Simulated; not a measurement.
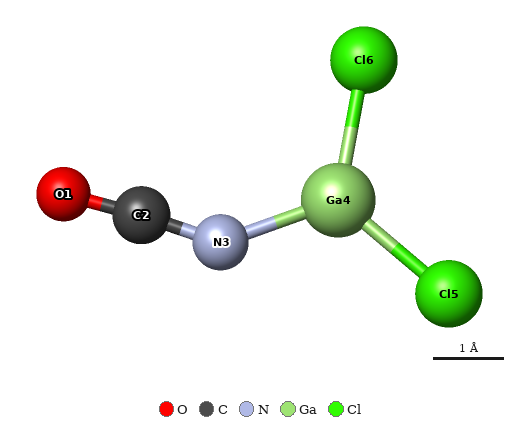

*The structure (ball-and-stick view, seen at a tilt; atoms are numbered from 1 in the order of the input). Sticks mark near contacts.*

Bond lengths as drawn: Cl–Ga 2.11 Å, C–N 1.20 Å, C–O 1.16 Å and Ga–N 1.81 Å.

**Single-point calculation of CCl₂GaNO (charge +4)**

System: CCl₂GaNO, charge +4.
Method: UKS B2GP-PLYP/STO-3G.

Some settings of this run were made unusual or wrong on purpose. The geometry comes from this level: PBE0-D4/def2-TZVP. Figures and captions count atoms from 1; the log counts them from 0 in places.

**Input file**
```yaml
crystal:
  periodic: [false, false, false]
  atoms:
    - {symbol: O, position_ang: [-0.747364, 1.507629, 2.307311]}
    - {symbol: C, position_ang: [-0.635835, 0.720854, 1.460078]}
    - {symbol: N, position_ang: [-0.579625, -0.138440, 0.617481]}
    - {symbol: Ga, position_ang: [0.326229, -0.550296, -0.894670]}
    - {symbol: Cl, position_ang: [-0.151682, -2.338582, -1.898716]}
    - {symbol: Cl, position_ang: [1.830378, 0.734835, -1.637483]}
basis:
  gaussian: {orbitals: STO-3G}
total_charge: 4
magnetization: {spin_polarized: true, initial_magnetization: 0}
hamiltonian: {xc: {name: B2GP-PLYP}}
output: {forces: true}
```

Launch command:
```bash
dft run in.yaml --threads 4 --pin off --events-out ev --progress --plain --max-ram 10444MiB
```

**Output**
```
Functional definition: B2GP-PLYP
  name "B2GP-PLYP"
  cite "Karton, Tarnopolsky, Lamère, Schatz & Martin, J. Phys. Chem. A 112, 12868 (2008) doi:10.1021/jp801805p"
  cite "Becke, Phys. Rev. A 38, 3098 (1988) doi:10.1103/PhysRevA.38.3098"
  cite "Lee, Yang & Parr, Phys. Rev. B 37, 785 (1988) doi:10.1103/PhysRevB.37.785"
  parameter a = 0.65
  parameter c = 0.36
  exchange = (1 - a)*b88_x + a*exact_x
  correlation = (1 - c)*lyp_c + c*(mp2_os + mp2_ss)
587 factors; integrals over basis functions are off by at most 7.6e-5 eV
mean field evaluation 1: about -79851.4192 eV, gradient 4.5e2 eV
mean field evaluation 2: about -79851.5899 eV, gradient 4.5e2 eV
mean field evaluation 4: about -79007.9982 eV, gradient 2.0e2 eV
mean field evaluation 8: about -80891.9479 eV, gradient 6.2e1 eV
mean field evaluation 16: about -80940.2538 eV, gradient 1.6e0 eV
mean field evaluation 32: about -80945.8092 eV, gradient 1.5e-3 eV
mean field evaluation 64: about -80945.7492 eV, gradient 9.2e-2 eV
mean field evaluation 96: about -80946.0712 eV, gradient 1.7e-2 eV
mean field evaluation 128: about -80946.1445 eV, gradient 4.1e-2 eV
mean field evaluation 160: about -80606.4465 eV, gradient 2.5e2 eV
mean field evaluation 192: about -80710.6843 eV, gradient 2.0e2 eV
mean field evaluation 224: about -80945.7263 eV, gradient 4.5e-1 eV
mean field -80946.14462808 eV, -2974.7159478147 hartree, gradient 2.9e-6 eV, S^2 2.210423; 12 other end points of the search recorded, 0 dependent functions left out
22 core orbitals not correlated: weight in the atoms' cores, before any rotation towards them, 1.000 or more for the frozen orbitals, at most 0.000 for the correlated occupied ones
reference -80946.14471747 eV, -2974.7159510994 hartree; 19, 19 occupied and 10, 10 virtual orbitals, 587 factors
second order -7.55412040 eV of doubles, -0.00000000 eV of singles
the calculation of the forces begins
Total energy: -80948.86420081 eV, -2974.8158902689 hartree
Atom 0 at    -0.747364     1.507629     2.307311 Å, force    -1.175708     7.713835     8.410267 eV/Å
Atom 1 at    -0.635835     0.720854     1.460078 Å, force    -0.724009    -0.134203     0.792446 eV/Å
Atom 2 at    -0.579625    -0.138440     0.617481 Å, force     2.614542    -6.632468    -9.253113 eV/Å
Atom 3 at     0.326229    -0.550296    -0.894670 Å, force    -2.778246     0.616733     4.058308 eV/Å
Atom 4 at    -0.151682    -2.338582    -1.898716 Å, force    -0.991365    -4.002055    -2.345278 eV/Å
Atom 5 at     1.830378     0.734835    -1.637483 Å, force     3.054786     2.438158    -1.662630 eV/Å
Dipole moment:    -0.282543     0.443464     0.754750 e Å
```

**Outcome**

- outcome: converged
- total energy: −80948.8642 eV
- mean-field energy: −80946.1447 eV
- ⟨S²⟩: 2.210
- SCF solution under orbital rotations: stable
- largest force (length of the vector): 11.681 eV/Å
- hardware: 4 threads of Arm Neoverse V2, 23 GiB of memory available, shared host
- wall time: 19 s (CPU time 71 s)
- peak memory: 0.24 GiB

**What went wrong**

A setting was made wrong on purpose: charge. The program still converged; that alone doesn't make its numbers results for the intended system. ⟨S²⟩ is 2.21 against 0.00 for a pure state: the solution is spin-contaminated.
